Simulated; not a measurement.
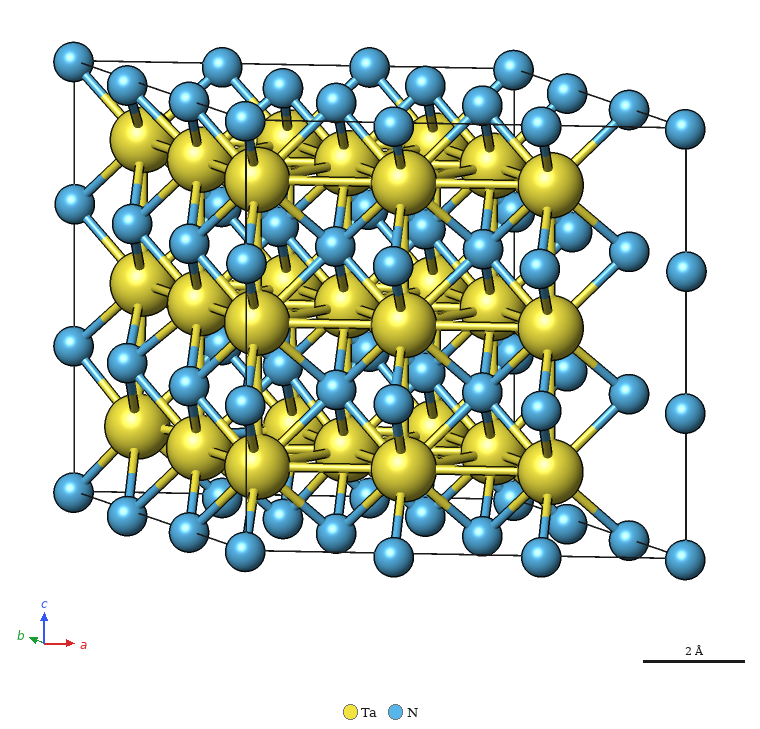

**Figure 1.** The input geometry (ball-and-stick view of the cell of the calculation, seen slightly off an axis). An atom can appear more than once, as a periodic image.

**Single-point calculation of Ta27N28 (part 1 of 2)**

The run: single-point calculation of Ta27N28 (defect cell, 55 atoms in the cell). Method and program: DFT PBE, scalar-relativistic, plane waves, PAW, spin-polarised.

The structure derives from an entry of the Crystallography Open Database.

Input file:
```yaml
crystal:
  lattice:
    - [8.814, 0.0, 0.0]
    - [-4.407, 7.633148, 0.0]
    - [0.0, 0.0, 8.649]
  atoms:
    - { symbol: Ta, position: [0.1124619276, 0.2222473261, 0.166562433] }
    - { symbol: Ta, position: [0.1115995882, 0.2218066061, 0.5008350001] }
    - { symbol: Ta, position: [0.1115973429, 0.2218022964, 0.8322761094] }
    - { symbol: Ta, position: [0.1031455184, 0.537761534, 0.1665504405], spin: 0.2 }
    - { symbol: Ta, position: [0.1120910163, 0.5555731738, 0.4998693905] }
    - { symbol: Ta, position: [0.1120946074, 0.5555766511, 0.8332170862] }
    - { symbol: Ta, position: [0.1031977726, 0.8974239497, 0.1665563922] }
    - { symbol: Ta, position: [0.1120865372, 0.8885350787, 0.4998929801] }
    - { symbol: Ta, position: [0.1120939141, 0.8885308959, 0.8332248028] }
    - { symbol: Ta, position: [0.4449911898, 0.221389737, 0.1665617363] }
    - { symbol: Ta, position: [0.4461149294, 0.223619431, 0.5013656576] }
    - { symbol: Ta, position: [0.4461153248, 0.2236143568, 0.8317565857] }
    - { symbol: Ta, position: [0.4449980776, 0.555650573, 0.1665587576] }
    - { symbol: Ta, position: [0.4461221006, 0.554514908, 0.5013689934] }
    - { symbol: Ta, position: [0.4461184845, 0.554519946, 0.8317662028] }
    - { symbol: Ta, position: [0.4628216101, 0.8974260344, 0.1665600149], spin: 0.2 }
    - { symbol: Ta, position: [0.4450328837, 0.8885294408, 0.499873794] }
    - { symbol: Ta, position: [0.4450266478, 0.8885280248, 0.8332266729] }
    - { symbol: Ta, position: [0.7783715447, 0.2222169634, 0.166553153] }
    - { symbol: Ta, position: [0.7788054662, 0.221807539, 0.5008361016] }
    - { symbol: Ta, position: [0.7788083643, 0.2218049012, 0.8322781602] }
    - { symbol: Ta, position: [0.7792620681, 0.5556351995, 0.166562622] }
    - { symbol: Ta, position: [0.7770195762, 0.5545192966, 0.5013655089] }
    - { symbol: Ta, position: [0.7770285763, 0.554522435, 0.8317558932] }
    - { symbol: Ta, position: [0.7783797939, 0.888174293, 0.1665602627] }
    - { symbol: Ta, position: [0.7788091695, 0.8890255953, 0.5008379013] }
    - { symbol: Ta, position: [0.7788133286, 0.889031459, 0.8322770873] }
    - { symbol: "N", position: [-0.0012149193, 0.0018196149, -0.0034248949] }
    - { symbol: "N", position: [-0.0012169591, 0.0018151433, 0.3365379013] }
    - { symbol: "N", position: [0.0008146914, -0.000206482, 0.6665543041] }
    - { symbol: "N", position: [-0.0012013331, 0.3289674624, -0.0034369236] }
    - { symbol: "N", position: [-0.0012076368, 0.328963601, 0.3365353322] }
    - { symbol: "N", position: [0.0008344292, 0.333058073, 0.6665494446] }
    - { symbol: "N", position: [-0.0130050866, 0.6595137863, -0.0110651095] }
    - { symbol: "N", position: [-0.0129936155, 0.6595285708, 0.344190998] }
    - { symbol: "N", position: [0.0010691481, 0.666533861, 0.6665604683] }
    - { symbol: "N", position: [0.3410951628, 0.0136556304, -0.0110558808] }
    - { symbol: "N", position: [0.3410817844, 0.0136449774, 0.3441816123] }
    - { symbol: "N", position: [0.3340856343, -0.0004245685, 0.6665613979] }
    - { symbol: "N", position: [0.3348929114, 0.3334624547, -0.0003224225] }
    - { symbol: "N", position: [0.3348980313, 0.3334596718, 0.3334460554] }
    - { symbol: "N", position: [0.3325416376, 0.3322775768, 0.6665592804] }
    - { symbol: "N", position: [0.3411498376, 0.6595082052, -0.0110637564], spin: 0.2 }
    - { symbol: "N", position: [0.3411478533, 0.6595052931, 0.3441961893], spin: 0.2 }
    - { symbol: "N", position: [0.3340810033, 0.6665438805, 0.666556683] }
    - { symbol: "N", position: [0.6716316627, 0.0018206879, -0.0034404733] }
    - { symbol: "N", position: [0.6716307702, 0.0018215706, 0.3365472208] }
    - { symbol: "N", position: [0.6675436575, -0.0002164642, 0.6665528499] }
    - { symbol: "N", position: [0.6671787702, 0.33345889, -0.0003305732] }
    - { symbol: "N", position: [0.6671721631, 0.3334616662, 0.333447398] }
    - { symbol: "N", position: [0.6683567474, 0.3322844078, 0.6665591155] }
    - { symbol: "N", position: [0.6671858514, 0.6657292883, -0.0003258965] }
    - { symbol: "N", position: [0.6671812021, 0.6657178733, 0.3334458217] }
    - { symbol: "N", position: [0.6683497803, 0.66808457, 0.6665626584] }
    - { symbol: "N", position: [0.223069839, 0.7775239319, 0.1665747241], spin: 0.2 }
magnetization:
  spin_polarized: true
basis:
  ecutwfc: 420
  fft_grid_basis: typed
kpoints:
  mp_grid: { grid: [3, 3, 2] }
hamiltonian:
  xc: pbe
  pseudopotentials: { kind: paw }
scf:
  occupations: { method: gaussian, width: 0.05 }
output:
  forces: true
  stress: false
  eigenvalues: true
  bader: true
  write_density: true
  volumetric_format: npy
  populations: true
```

Machine: 8 threads of Arm Neoverse V1, 24 GiB of memory available, shared host.

Command:
```bash
dft run input.yaml --threads 8 --pin off --max-ram 16384MiB --backend cpu --events-out ev --progress --plain --runs-dir out
```

Log:
```
Engine: dft, aarch64-unknown-linux-gnu
Pseudopotentials: kind: paw
Pseudopotential: Ta, paw, valence charge 13, recommended cutoff 420 eV (normal), Ta.paw
Pseudopotential: N, paw, valence charge 5, recommended cutoff 420 eV (normal), N.paw
Functional definition: PBE
  parameter kappa = 0.804
  parameter beta = 0.06672455060314922
  exchange = pbe_x(kappa = kappa, mu = beta*pi^2/3)
  correlation = pbe_c(beta = beta)
Crystal: 55 atoms, lattice volume = 581.892 Å³
Basis set: ecut = 420 eV, 11435 PW (Γ), exchange–correlation on 120×120×120 points (8 copies of the dense FFT grid, shifted against one another)
Bands: 301, of which v1, the nominal top of the filled ones, is band 246 counted from 1 (245 counted from 0)
Symmetry: 1 space group operations
Space group: P1 (ITA 1), of the structure as read, at distance tolerance 8.3e-5 Å
Magnetic group: BNS 1.1 (UNI 1), of the structure as read, at distance tolerance 8.3e-5 Å
k-points: 10 of 18 (time reversal used)
Non-local potential: Ta, projectors of the file, l = 0: 3, l = 1: 2, l = 2: 2, l = 3: 1
Non-local potential: N, projectors of the file, l = 0: 2, l = 1: 2, l = 2: 1
PAW form: soft (Blöchl's): semilocal exchange-correlation on the pseudo side does not see the compensation charge
PAW one-centre angular grid: Ta, 590 points (default); XC on 64 Gauss nodes
PAW one-centre angular grid: N, 110 points (default); XC on 64 Gauss nodes
Initial density: superposition of atomic densities (chi_scale 0.1, normalization cell, long waves kept (reshape's long-wave potential 0.14 eV rms))
Starting moments: Σ|m| = 1 μB on 5 of 55 sites
Initial wavefunctions: pseudopotential atomic-orbital guess
Functional: x = pbe(κ = 0.804, μ = 0.2195149727645171), c = pbe(β = 0.06672455060314922)
SCF iter   1: F=—  HF=-278969.622491 eV  |F-HF|=—  |Δ(HF+E_count)|=         —  Δρ=2.95e-2 (↑2.88e-2 ↓2.95e-2)  dr2=2.63e1  dr2_m=2.28e-1  M=0.981 μB ∫|m|=1.014 μB  β_m=0.30  ethr=3.10e-3  ⟨swp⟩=5.9  Hψ=21976  notcnv=0  defer=465
Mixer restart at iter 1: flushing history
preconditioner: auto → Kerker (q_TF=auto, 2.652 Å⁻¹)  [metal: Δε(μ)=0.053 eV  Ē_g=9.960 eV  σ=0.050 eV  W_gap=0.47  n_scr=198 (ndim 8)  ℏωp=25.5 eV  f_vac=0.000  D(μ)=2.39/eV (n_scr^D=8)]
spin=Collinear: Kerker preconditioning applied to the charge; magnetization (m = ρ↑ − ρ↓) channel mixes plain (no charge-response kernel on spin).
SCF iter   2: F=—  HF=-278971.330556 eV  |F-HF|=—  |Δ(HF+E_count)|=    1.71e0  Δρ=2.13e-2 (↑2.13e-2 ↓2.13e-2)  dr2=1.24e1  dr2_m=1.15e-1  M=0.932 μB ∫|m|=0.966 μB  β_m=0.61  ethr=3.10e-3  ⟨swp⟩=1.2  Hψ=6946  notcnv=0  defer=550
SCF iter   3: F=—  HF=-278978.895054 eV  |F-HF|=—  |Δ(HF+E_count)|=    7.56e0  Δρ=1.17e-2 (↑5.82e-3 ↓1.17e-2)  dr2=1.13e0  dr2_m=1.79e-1  M=0.032 μB ∫|m|=0.242 μB  β_m=0.71  ethr=2.53e-3  ⟨swp⟩=2.5  Hψ=8892  notcnv=0  defer=929
SCF iter   4: F=—  HF=-278979.566592 eV  |F-HF|=—  |Δ(HF+E_count)|=   6.72e-1  Δρ=4.96e-3 (↑3.60e-3 ↓4.96e-3)  dr2=2.87e-1  dr2_m=3.58e-2  M=0.017 μB ∫|m|=0.124 μB  β_m=0.86  ethr=2.31e-4  ⟨swp⟩=2.9  Hψ=9729  notcnv=0  defer=945
SCF iter   5: F=—  HF=-278979.566124 eV  |F-HF|=—  |Δ(HF+E_count)|=   4.68e-4  Δρ=9.21e-4 (↑8.99e-4 ↓9.21e-4)  dr2=2.76e-2  dr2_m=1.91e-4  M=0.003 μB ∫|m|=0.020 μB  β_m=0.89  ethr=5.84e-5  ⟨swp⟩=2.4  Hψ=8946  notcnv=0  defer=951
SCF iter   6: F=—  HF=-278979.564224 eV  |F-HF|=—  |Δ(HF+E_count)|=   1.90e-3  Δρ=3.49e-4 (↑3.29e-4 ↓3.49e-4)  dr2=3.72e-3  dr2_m=1.32e-5  M=0.002 μB ∫|m|=0.004 μB  β_m=0.94  ethr=5.62e-6  ⟨swp⟩=2.0  Hψ=9086  notcnv=0  defer=955
SCF iter   7: F=—  HF=-278979.565465 eV  |F-HF|=—  |Δ(HF+E_count)|=   1.24e-3  Δρ=1.71e-4 (↑1.44e-4 ↓1.71e-4)  dr2=7.76e-4  dr2_m=1.31e-5  M=0.000 μB ∫|m|=0.002 μB  β_m=0.97  ethr=7.58e-7  ⟨swp⟩=2.0  Hψ=8627  notcnv=0  defer=955
SCF iter   8: F=—  HF=-278979.565425 eV  |F-HF|=—  |Δ(HF+E_count)|=   4.02e-5  Δρ=8.32e-5 (↑7.83e-5 ↓8.32e-5)  dr2=2.14e-4  dr2_m=2.18e-6  M=0.000 μB ∫|m|=0.001 μB  β_m=0.90  ethr=1.58e-7  ⟨swp⟩=2.0  Hψ=8760  notcnv=0  defer=955
SCF iter   9: F=—  HF=-278979.565409 eV  |F-HF|=—  |Δ(HF+E_count)|=   1.59e-5  Δρ=1.97e-5 (↑1.86e-5 ↓1.97e-5)  dr2=1.52e-5  dr2_m=6.21e-8  M=0.000 μB ∫|m|=0.000 μB  β_m=0.95  ethr=4.36e-8  ⟨swp⟩=2.0  Hψ=8427  notcnv=0  defer=955
SCF iter  10: F=—  HF=-278979.565640 eV  |F-HF|=—  |Δ(HF+E_count)|=   2.31e-4  Δρ=8.22e-6 (↑8.22e-6 ↓7.99e-6)  dr2=2.81e-6  dr2_m=2.16e-9  M=0.000 μB ∫|m|=0.000 μB  β_m=0.97  ethr=3.10e-9  ⟨swp⟩=2.0  Hψ=10382  notcnv=0  defer=955
SCF iter  11: F=—  HF=-278979.565640 eV  |F-HF|=—  |Δ(HF+E_count)|=   1.83e-7  Δρ=3.96e-6 (↑3.94e-6 ↓3.96e-6)  dr2=4.95e-7  dr2_m=2.41e-10  M=-0.000 μB ∫|m|=0.000 μB  β_m=0.90  ethr=5.73e-10  ⟨swp⟩=2.0  Hψ=8576  notcnv=0  defer=955
SCF iter  12: F=—  HF=-278979.565640 eV  |F-HF|=—  |Δ(HF+E_count)|=   9.90e-9  Δρ=1.50e-6 (↑1.46e-6 ↓1.50e-6)  dr2=1.03e-7  dr2_m=1.62e-10  M=-0.000 μB ∫|m|=0.000 μB  β_m=0.95  ethr=1.01e-10  ⟨swp⟩=2.0  Hψ=8748  notcnv=0  defer=955
SCF iter  13: F=-278979.565640 eV  HF=-278979.565640 eV  |F-HF|=1.15e-8  |Δ(HF+E_count)|=   4.37e-9  Δρ=6.22e-7 (↑6.22e-7 ↓5.42e-7)  dr2=1.48e-8  dr2_m=7.88e-11  M=-0.000 μB ∫|m|=0.000 μB  ethr=2.04e-11  ⟨swp⟩=11.7  Hψ=28107  notcnv=0
SCF 1 converged in 13 iterations: F = -278979.565640 eV  dr2 = 1.48e-8
  greatest PAW one-centre occupation: 0.999 electrons in one spin orbital (limit 2), on the Ta atom at site 22 (counted from 0), in its partial waves of l = 0
```

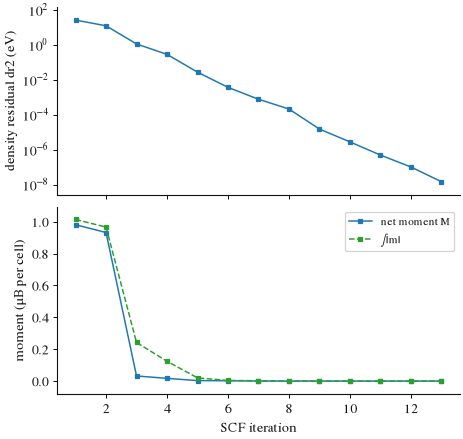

**Figure 2.** Convergence of the self-consistent field: density residual dr2 and magnetic moment against the SCF iteration. The residual falls at every step. The net moment goes from 1.0 to 0.0 μB per cell, and ∫|m| falls to zero.

```
WARN: the starting moments were not kept: the SCF closed with an absolute magnetisation of 8.6e-6 μB, where they sum to 1 μB in size (5 sites). That is at most 0.1 of that sum. Measured as dr2_m measures the in/out step, that magnetisation stands 1.2e-11 eV from none, at or under the dr2_threshold of 1.0e-7 eV: it is no larger than a step whose dr2_m would equal this threshold. The system may hold no moment; this SCF shows only that its start led to no more than that. To try another start: raise the starting moments (crystal.atoms[].spin, magnetization.per_species, magnetization.initial_magnetization, or on a non-collinear deck that types none of these the spinor_matrix: blocks that start its atoms; where the total moment is fixed, keep their sum and leave initial_magnetization as it is; typed ones take the place of any that the run laid by itself, positive ones on a crystal's lanthanoids without a Hubbard term where scf.initial_density.shell_occupations: [] is typed) or, if the notice of its spin-set hold's release reads "site moments contracting" or "site moments show no strong build", lengthen the hold (scf.mixing.spin_hold: { on: { confirm: 4 } }). Each may lead to a state that holds a moment. A second SCF, from the converged charge density, with the starting moments and any scf.initial_density.shell_occupations laid on it anew, would have followed, and was not run: the deck does not ask for one (magnetization.retry_lost_moments is false, the default). To let it run, set magnetization.retry_lost_moments: true and run the deck again, where that key's refused combinations let it; where memory then withholds it, that run's warning says so.
SCF converged after 13 iterations
Magnetization: -0.0000 μB (245.5000 up, 245.5000 down)
Absolute magnetization: 0.0000 μB (∫|ρ↑−ρ↓|, with the PAW one-centre terms)
Spin contamination: 0.0000 ħ² per cell (⟨S²⟩ above its minimum at these occupations)
Per-site moments (μB) at R_I (Å): [(-8.091651409921168e-8, 0.919241811581618), (-4.260622270513171e-8, 0.9074105928928413), (-4.3554444469678595e-8, 0.9073800701237904), (-2.417062580261868e-7, 0.7549335418032592), (-2.1667653277282943e-8, 0.9110716065996843), (-2.057307858697738e-8, 0.9111519152996567), (-1.7179663366381525e-7, 0.7549640173387459), (-3.024511048319528e-8, 0.911039054694624), (-3.047742433041338e-8, 0.9110731260378268), (-6.776198982311427e-8, 0.9107090091075717), (-2.1220613410746576e-8, 0.8669429404309814), (-2.1596174132399286e-8, 0.8669132236957588), (8.113427810982888e-9, 0.9106573083164842), (-2.508671056955102e-8, 0.8668933951742616), (-2.4617626829354737e-8, 0.8668684656986985), (-2.4191549052903013e-7, 0.7549000613180594), (-2.0741212638577704e-8, 0.9110399148061481), (-2.137721981244486e-8, 0.9110995948073257), (-4.131842825267996e-8, 0.9192481239804934), (-5.4020426901467275e-8, 0.9074377267778002), (-5.3386873901440325e-8, 0.9074160738690379), (-7.00641924846013e-8, 0.9107312568109912), (-2.129955935037166e-8, 0.8669505861130666), (-2.1582678392643025e-8, 0.8669117811312477), (-8.21268718964695e-8, 0.9192784705869788), (-4.402403808511809e-8, 0.9074136155396079), (-4.3486668172705066e-8, 0.9073860556392009), (-1.1678041795556438e-8, 0.8944499459828922), (-1.1958611023683772e-8, 0.894444855223287), (2.1285926105078248e-8, 0.9155243706286681), (2.2494612841785025e-8, 0.8944316064513462), (2.3362126695645192e-8, 0.8944345591260389), (2.3304221516336e-8, 0.9155465828317255), (6.394020356775296e-8, 0.8669117811312477), (6.297347110752994e-8, 0.8669505861130666), (1.6750411114034064e-9, 0.9176389668522626), (6.262264113335166e-8, 0.8669132236957588), (6.41815869042445e-8, 0.8669429404309814), (3.6804267355005062e-9, 0.9176727840855133), (7.602206148686074e-9, 0.9183395016774739), (7.233282778434027e-9, 0.918357719552407), (2.2327429104233998e-8, 0.9129762298826177), (1.667222435275885e-7, 0.8668684656986985), (1.6605726275551402e-7, 0.8668933951742616), (-1.3273704021027375e-8, 0.9176566515065747), (2.4423347709285086e-8, 0.8945003178808769), (2.3415134377966027e-8, 0.8944661218699675), (2.240329127033774e-8, 0.9155641945519842), (1.1516890263684967e-8, 0.9183570230821292), (1.0867287082731062e-8, 0.9183548017761061), (2.2788598438357524e-8, 0.912945639154192), (8.748015512885467e-9, 0.9183363753370176), (9.799464446879273e-9, 0.9183096599322009), (2.247511504833254e-8, 0.9129769145707458), (2.2109784522102423e-6, 0.7549000613180594)]
Free energy (F): -278979.565640 eV
Harris-Foulkes:  -278979.565640 eV  (|F-HF|=1.15e-8)
Internal energy: -278979.552666 eV  (E = F + TS)
E sigma→0 (E₀):  -278979.559153 eV
Entropy (-TS):   -0.012974 eV (-0.236 meV/atom)
Fermi energy:    20.012202 eV
--- Per-component energies (eV) ---
  E_band       = -1286.112028
  E_kinetic    = 13659.395943
  E_local      = -16342.487440  (includes V_loc(G=0)·N_el)
  E_nonlocal   = 1670.640183
  E_hartree    = 5527.045088
  E_xc         = -7631.673831
  E_vxc        = -7717.488871  (∫ρ·V_xc dr)
  E_paw        = -230288.789452  (= ΣΔE_a)
  E_vpaw       = -3610.269332  (= ΣTr[D̂ρ^β])
  E_aug_tail   = 0.006003  (compensation charges beyond the density's cutoff)
  E_ewald      = -45573.689160
  E_smearing   = -0.012974  (= −TS)
  E_closure    = 0.000000  (closes the sum)
  Σ components = -278979.565640   (vs F -278979.565640, Δ=0.00e0)
--- Forces (eV/Å), atoms counted from 1 ---
  atom   1  Ta     0.00231278    -0.00135463    -0.00166975
  atom   2  Ta    -0.00188617    -0.00050400    -0.00119800
  atom   3  Ta    -0.00152761     0.00046791     0.00171520
  atom   4  Ta     0.00566919     0.01288878    -0.00014270
  atom   5  Ta     0.00147693    -0.00073006     0.00369026
  atom   6  Ta     0.00134137    -0.00180281     0.00218940
  atom   7  Ta     0.00843512    -0.00320247     0.00043549
  atom   8  Ta    -0.00079222     0.00087571    -0.00070562
  atom   9  Ta    -0.00293368     0.00176844     0.00087582
  atom  10  Ta     0.00012569     0.00029979    -0.00030668
  atom  11  Ta    -0.00129490    -0.00052219    -0.00259124
  atom  12  Ta    -0.00180909     0.00155097     0.00212524
  atom  13  Ta     0.00164989    -0.00274119     0.00112544
  atom  14  Ta    -0.00143275    -0.00019650    -0.00220819
  atom  15  Ta     0.00050701    -0.00127050    -0.00134902
  atom  16  Ta    -0.00680472    -0.00460756    -0.00148642
  atom  17  Ta     0.00202240     0.00096147     0.00352671
  atom  18  Ta     0.00382776     0.00145594     0.00036084
  atom  19  Ta    -0.00245162     0.00334211     0.00046395
  atom  20  Ta     0.00323773    -0.00116307    -0.00150549
  atom  21  Ta     0.00267273    -0.00064597     0.00012887
  atom  22  Ta    -0.00440520    -0.00092720    -0.00062449
  atom  23  Ta    -0.00020969    -0.00035510    -0.00217143
  atom  24  Ta    -0.00246898    -0.00139306     0.00181002
  atom  25  Ta     0.00293724    -0.00478647    -0.00077493
  atom  26  Ta     0.00040128     0.00090869    -0.00163284
  atom  27  Ta     0.00037061    -0.00009147     0.00165642
  atom  28  N     -0.00026020     0.00148392     0.00137718
  atom  29  N     -0.00043743     0.00182966    -0.00100249
  atom  30  N      0.00077543     0.00056034     0.00043422
  atom  31  N     -0.00164617     0.00040999     0.00208085
  atom  32  N     -0.00149725     0.00091599    -0.00095125
  atom  33  N     -0.00048314    -0.00162427     0.00034212
  atom  34  N     -0.00350586    -0.00358846    -0.00369644
  atom  35  N     -0.00609901    -0.00553580     0.00289481
  atom  36  N     -0.00134871     0.00055282    -0.00081744
  atom  37  N      0.00295945     0.00210838    -0.00406218
  atom  38  N      0.00341462     0.00472131     0.00363705
  atom  39  N     -0.00011172    -0.00064661    -0.00066250
  atom  40  N     -0.00009680    -0.00024971     0.00074263
  atom  41  N     -0.00099325     0.00028086    -0.00104186
  atom  42  N      0.00094892     0.00082545     0.00042934
  atom  43  N      0.00011911    -0.00198570    -0.00403799
  atom  44  N      0.00193040    -0.00263684     0.00211376
  atom  45  N      0.00104839    -0.00076619    -0.00032531
  atom  46  N     -0.00024067     0.00076011     0.00324269
  atom  47  N      0.00012678     0.00089045    -0.00227882
  atom  48  N      0.00197042     0.00139133     0.00025592
  atom  49  N     -0.00021331    -0.00073878     0.00157738
  atom  50  N      0.00082198    -0.00117387    -0.00142485
  atom  51  N     -0.00167968     0.00020460     0.00015505
  atom  52  N     -0.00169923     0.00151030     0.00134142
```

Run time: the run behind this (55 atoms in its input) took 5.2 min (wall time) on 8 threads of Arm Neoverse V1. The machine was shared with other jobs. The program was a development build.
